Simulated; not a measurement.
# CH4ClSi radical: a spread of methods and bases, part 2 of 2

Gaussian basis; the settings change from run to run. The steps go on from the part before.

## 7. PBE0-DH/6-31G*

This run has high accuracy, the search for lower states set to light.

Contents of in.yaml:

```yaml
crystal:
  periodic: [false, false, false]
  atoms:
    - {symbol: C, position_ang: [-0.636827, 0.463291, -0.329036]}
    - {symbol: Si, position_ang: [1.003834, -0.393299, -0.087580]}
    - {symbol: Cl, position_ang: [0.685172, -2.302944, 0.627611]}
    - {symbol: H, position_ang: [-0.475273, 1.484489, -0.682755]}
    - {symbol: H, position_ang: [-1.182032, 0.503009, 0.618430]}
    - {symbol: H, position_ang: [-1.249234, -0.066613, -1.060325]}
    - {symbol: H, position_ang: [1.854351, 0.312068, 0.913655]}
basis:
  gaussian: {orbitals: "6-31G*"}
magnetization: {spin_polarized: true, initial_magnetization: 1}
hamiltonian: {xc: {name: PBE0-DH}}
accuracy: high
scf: {lower_state_search: light}
```

On the command line:

```console
> dft run in.yaml --threads 2 --pin off --events-out ev --progress --plain --max-ram 22528MiB --backend cpu
```

Log:

```text
Functional definition: PBE0-DH
  name "PBE0-DH"
  cite "Brémond & Adamo, J. Chem. Phys. 135, 024106 (2011) doi:10.1063/1.3604569"
  cite "Perdew, Burke & Ernzerhof, Phys. Rev. Lett. 77, 3865 (1996) doi:10.1103/PhysRevLett.77.3865"
  parameter a = 1/2
  parameter c = 1/8
  exchange = (1 - a)*pbe_x + a*exact_x
  correlation = (1 - c)*pbe_c + c*(mp2_os + mp2_ss)
1318 factors; integrals over basis functions are off by at most 4.1e-9 eV
mean field evaluation 1: about -21488.0386 eV, gradient 2.1e1 eV
mean field evaluation 2: about -21488.0617 eV, gradient 2.1e1 eV
mean field evaluation 4: about -21490.1011 eV, gradient 1.1e0 eV
mean field evaluation 8: about -21490.1157 eV, gradient 4.9e-2 eV
mean field evaluation 16: about -21490.1158 eV, gradient 3.4e-5 eV
mean field -21490.11578196 eV, -789.7471884635 hartree, gradient 9.7e-8 eV, S^2 0.751720; 0 other end points of the search recorded, 0 dependent functions left out
11 core orbitals not correlated: weight in the atoms' cores, before any rotation towards them, 1.000 or more for the frozen orbitals, at most 0.000 for the correlated occupied ones
reference -21490.11578343 eV, -789.7471885174 hartree; 10, 9 occupied and 40, 41 virtual orbitals, 1318 factors
second order -11.01184493 eV of doubles, -0.00000000 eV of singles
Total energy: -21491.49226405 eV, -789.7977732470 hartree
```

It took 3.4 s on 2 threads of AMD EPYC 7R13, shared host.

⟨S²⟩ 0.752.

## 8. PBE-QIDH/def2-SVP

This run has relativity set to scalar.

in.yaml, as its differences from that of step 7:

```diff
@@ -11,6 +11,5 @@
 basis:
-  gaussian: {orbitals: "6-31G*"}
+  gaussian: {orbitals: def2-SVP}
 magnetization: {spin_polarized: true, initial_magnetization: 1}
-hamiltonian: {xc: {name: PBE0-DH}}
-accuracy: high
-scf: {lower_state_search: light}
+hamiltonian: {xc: {name: PBE-QIDH}, pseudopotentials: {relativity: scalar}}
+output: {forces: true}
```

Same command.

Log:

```text
Functional definition: PBE-QIDH
  name "PBE-QIDH"
  cite "Brémond, Sancho-García, Pérez-Jiménez & Adamo, J. Chem. Phys. 141, 031101 (2014) doi:10.1063/1.4890314"
  cite "Perdew, Burke & Ernzerhof, Phys. Rev. Lett. 77, 3865 (1996) doi:10.1103/PhysRevLett.77.3865"
  parameter a = 3^(-1/3)
  parameter c = 1/3
  exchange = (1 - a)*pbe_x + a*exact_x
  correlation = (1 - c)*pbe_c + c*(mp2_os + mp2_ss)
679 factors; integrals over basis functions are off by at most 1.2e-3 eV
mean field evaluation 1: about -21524.4237 eV, gradient 1.9e1 eV
mean field evaluation 2: about -21524.4241 eV, gradient 1.9e1 eV
mean field evaluation 4: about -21526.3176 eV, gradient 1.3e0 eV
mean field evaluation 8: about -21526.3384 eV, gradient 4.9e-2 eV
mean field evaluation 16: about -21526.3384 eV, gradient 4.7e-5 eV
mean field -21526.33842519 eV, -791.0783460495 hartree, gradient 4.7e-6 eV, S^2 0.752216; 0 other end points of the search recorded, 0 dependent functions left out
11 core orbitals not correlated: weight in the atoms' cores, before any rotation towards them, 1.000 or more for the frozen orbitals, at most 0.000 for the correlated occupied ones
reference -21526.33843493 eV, -791.0783464074 hartree; 10, 9 occupied and 49, 50 virtual orbitals, 679 factors
second order -11.08591704 eV of doubles, -0.00000000 eV of singles
the calculation of the forces begins
Total energy: -21530.03374061 eV, -791.2141463864 hartree
Relativity: scalar
Atom 0 at    -0.636827     0.463291    -0.329036 Å, force     0.112602    -0.026714     0.021296 eV/Å
Atom 1 at     1.003834    -0.393299    -0.087580 Å, force     0.106540     0.075094     0.092922 eV/Å
Atom 2 at     0.685172    -2.302944     0.627611 Å, force    -0.025186    -0.094717     0.006732 eV/Å
Atom 3 at    -0.475273     1.484489    -0.682755 Å, force     0.000796     0.113278    -0.038709 eV/Å
Atom 4 at    -1.182032     0.503009     0.618430 Å, force    -0.059860     0.004595     0.092948 eV/Å
Atom 5 at    -1.249234    -0.066613    -1.060325 Å, force    -0.076239    -0.061393    -0.083614 eV/Å
Atom 6 at     1.854351     0.312068     0.913655 Å, force    -0.058653    -0.010143    -0.091576 eV/Å
Dipole moment:    -0.118525     0.353851    -0.126960 e Å
```

It took 4.4 s on 2 threads of AMD EPYC 7R13, shared host.

Largest force 0.160 eV/Å, dipole 1.89 D, ⟨S²⟩ 0.752.

## 9. B97M-V/cc-pVDZ

Options: multiplicity 4, restricted open-shell orbitals.

in.yaml, as its differences from that of step 8:

```diff
@@ -11,5 +11,4 @@
 basis:
-  gaussian: {orbitals: def2-SVP}
-magnetization: {spin_polarized: true, initial_magnetization: 1}
-hamiltonian: {xc: {name: PBE-QIDH}, pseudopotentials: {relativity: scalar}}
-output: {forces: true}
+  gaussian: {orbitals: cc-pVDZ}
+magnetization: {spin_polarized: false, initial_magnetization: 3}
+hamiltonian: {xc: {name: B97M-V}}
```

Same command.

Log:

```text
Functional definition: B97M-V
  name "B97M-V"
  cite "Mardirossian & Head-Gordon, J. Chem. Phys. 142, 074111 (2015) doi:10.1063/1.4907719"
  cite "Becke, J. Chem. Phys. 107, 8554 (1997) doi:10.1063/1.475007"
  cite "Vydrov & Van Voorhis, J. Chem. Phys. 133, 244103 (2010) doi:10.1063/1.3521275"
  # Of w^i u^j: cxij and so on, Table III.
  parameter cx00 = 1.000
  parameter cx01 = 1.308
  parameter cx02 = 1.901
  parameter cx10 = 0.416
  parameter cx11 = 3.070
  parameter css00 = 1.000
  parameter css02 = -1.855
  parameter css10 = -5.668
  parameter css32 = -20.497
  parameter css42 = -20.364
  parameter cos00 = 1.000
  parameter cos01 = 1.573
  parameter cos03 = -6.298
  parameter cos10 = 2.535
  parameter cos32 = -6.427
  parameter b = 6.0
  parameter c = 0.01
  gx(w, u) = cx00 + cx01*u + cx02*u^2 + (cx10 + cx11*u)*w
  gss(w, u) = css00 + css02*u^2 + css10*w + (css32*w^3 + css42*w^4)*u^2
  gos(w, u) = cos00 + cos01*u + cos03*u^3 + cos10*w + cos32*w^3*u^2
  exchange = spin_sum(e_x_unif_s*gx(b97_w, b97_u_x))
  correlation = spin_sum(e_c_pw_mod_same_spin*gss(b97_w, b97_u_same))
      + integral(e_c_pw_mod_opposite_spin*gos(b97_w_opposite, b97_u_opposite)) + vv10(b, c)
914 factors; their error is unknown
mean field evaluation 1: about -21483.2909 eV, gradient 4.6e1 eV
mean field evaluation 2: about -21464.9449 eV, gradient 7.7e1 eV
mean field evaluation 4: about -21489.4455 eV, gradient 1.1e1 eV
mean field evaluation 8: about -21490.2123 eV, gradient 2.2e-1 eV
mean field evaluation 16: about -21490.1862 eV, gradient 1.6e-3 eV
mean field evaluation 32: about -21485.5921 eV, gradient 1.7e1 eV
mean field evaluation 64: about -21476.8823 eV, gradient 2.2e1 eV
mean field evaluation 96: about -21485.5266 eV, gradient 3.6e0 eV
mean field -21490.18622772 eV, -789.7497772973 hartree, gradient 4.6e-5 eV, S^2 3.750000; 10 other end points of the search recorded, 0 dependent functions left out
reference -21490.18627496 eV, -789.7497790335 hartree; 22, 19 occupied and 48, 51 virtual orbitals, 914 factors
Total energy: -21490.18627496 eV, -789.7497790335 hartree
```

Wall time 13 s (2 threads of AMD EPYC 7R13, shared host).

## 10. B97M-V/x2c-TZVPPall

Set apart from the defaults: restricted open-shell orbitals, the search for lower states set to light.

in.yaml, as its differences from that of step 9:

```diff
@@ -11,4 +11,5 @@
 basis:
-  gaussian: {orbitals: cc-pVDZ}
-magnetization: {spin_polarized: false, initial_magnetization: 3}
+  gaussian: {orbitals: x2c-TZVPPall}
+magnetization: {spin_polarized: false, initial_magnetization: 1}
 hamiltonian: {xc: {name: B97M-V}}
+scf: {lower_state_search: light}
```

Same command.

Log:

```text
Functional definition: B97M-V
  name "B97M-V"
  cite "Mardirossian & Head-Gordon, J. Chem. Phys. 142, 074111 (2015) doi:10.1063/1.4907719"
  cite "Becke, J. Chem. Phys. 107, 8554 (1997) doi:10.1063/1.475007"
  cite "Vydrov & Van Voorhis, J. Chem. Phys. 133, 244103 (2010) doi:10.1063/1.3521275"
  # Of w^i u^j: cxij and so on, Table III.
  parameter cx00 = 1.000
  parameter cx01 = 1.308
  parameter cx02 = 1.901
  parameter cx10 = 0.416
  parameter cx11 = 3.070
  parameter css00 = 1.000
  parameter css02 = -1.855
  parameter css10 = -5.668
  parameter css32 = -20.497
  parameter css42 = -20.364
  parameter cos00 = 1.000
  parameter cos01 = 1.573
  parameter cos03 = -6.298
  parameter cos10 = 2.535
  parameter cos32 = -6.427
  parameter b = 6.0
  parameter c = 0.01
  gx(w, u) = cx00 + cx01*u + cx02*u^2 + (cx10 + cx11*u)*w
  gss(w, u) = css00 + css02*u^2 + css10*w + (css32*w^3 + css42*w^4)*u^2
  gos(w, u) = cos00 + cos01*u + cos03*u^3 + cos10*w + cos32*w^3*u^2
  exchange = spin_sum(e_x_unif_s*gx(b97_w, b97_u_x))
  correlation = spin_sum(e_c_pw_mod_same_spin*gss(b97_w, b97_u_same))
      + integral(e_c_pw_mod_opposite_spin*gos(b97_w_opposite, b97_u_opposite)) + vv10(b, c)
1015 factors; their error is unknown
mean field evaluation 1: about -21547.4407 eV, gradient 5.1e1 eV
mean field evaluation 2: about -21538.1189 eV, gradient 6.7e1 eV
mean field evaluation 4: about -21553.6920 eV, gradient 3.5e0 eV
mean field evaluation 8: about -21553.7288 eV, gradient 2.0e-1 eV
mean field evaluation 16: about -21553.7039 eV, gradient 2.4e-4 eV
mean field -21553.70393196 eV, -792.0840098742 hartree, gradient 3.7e-5 eV, S^2 0.750000; 0 other end points of the search recorded, 0 dependent functions left out
reference -21553.70398434 eV, -792.0840117992 hartree; 21, 20 occupied and 150, 151 virtual orbitals, 1015 factors
Total energy: -21553.70398434 eV, -792.0840117992 hartree
Relativity: scalar
```

Run time: 9 s. Hardware: 2 threads of AMD EPYC 7R13, shared host.

## 11. The runs in one table

```
              level  charge  multiplicity              geometry  functions  energy (eV)   time
rPW86-PBE/def2-TZVP       0             2                shaken        129   -21524.830  4.6 s
 PBE-QIDH/def2-TZVP       0             2  shaken, point charge        129   -21490.784  4.3 s
     wB97/def2-TZVP      -1             1               relaxed        129   -21503.847   17 s
      HSE06/pcseg-2       0             2               relaxed        154   -21494.927  9.5 s
    r2SCAN0/pcseg-2       0             2               relaxed        154   -21501.613    6 s
     PBE0-DH/6-31G*       0             2               relaxed         61   -21491.492  3.4 s
  PBE-QIDH/def2-SVP       0             2               relaxed         70   -21530.034  4.4 s
     B97M-V/cc-pVDZ       0             4               relaxed         70   -21490.186   13 s
B97M-V/x2c-TZVPPall       0             2               relaxed        171   -21553.704    9 s
```

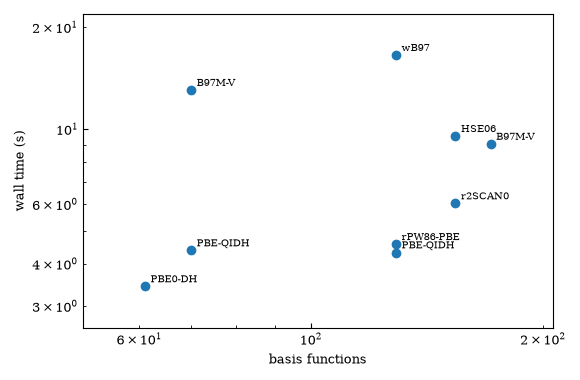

Wall time against the number of basis functions (shared host).

## 12. Results

This closing draws on all 2 parts.

```
                                         quantity                  value
                                             runs                      9
                                         quickest  PBE0-DH/6-31G*, 3.4 s
                                          slowest   wB97/def2-TZVP, 17 s
spread of total energies, same state and geometry                62.2 eV
                  dipole, same state and geometry         1.89 to 2.05 D
```

In words: wB97/def2-TZVP took 5 times as long as PBE0-DH/6-31G*. The jobs differ in tasks and options as well as level. The totals spread over 62 eV; they can't be compared across methods or bases. Some of these runs are scalar-relativistic and others not, which shifts the totals of all-electron atoms past neon by eV; core potentials, where a basis has them, take the core out of the total altogether. At the PBE0-D4/def2-TZVP geometry and in the same state, runs without warnings or point charges leave forces up to 0.20 eV/Å (r2SCAN0/pcseg-2), against 1.8 eV/Å where the atoms were moved. At that geometry and state the dipole changes by 8 % between the lowest and highest value.
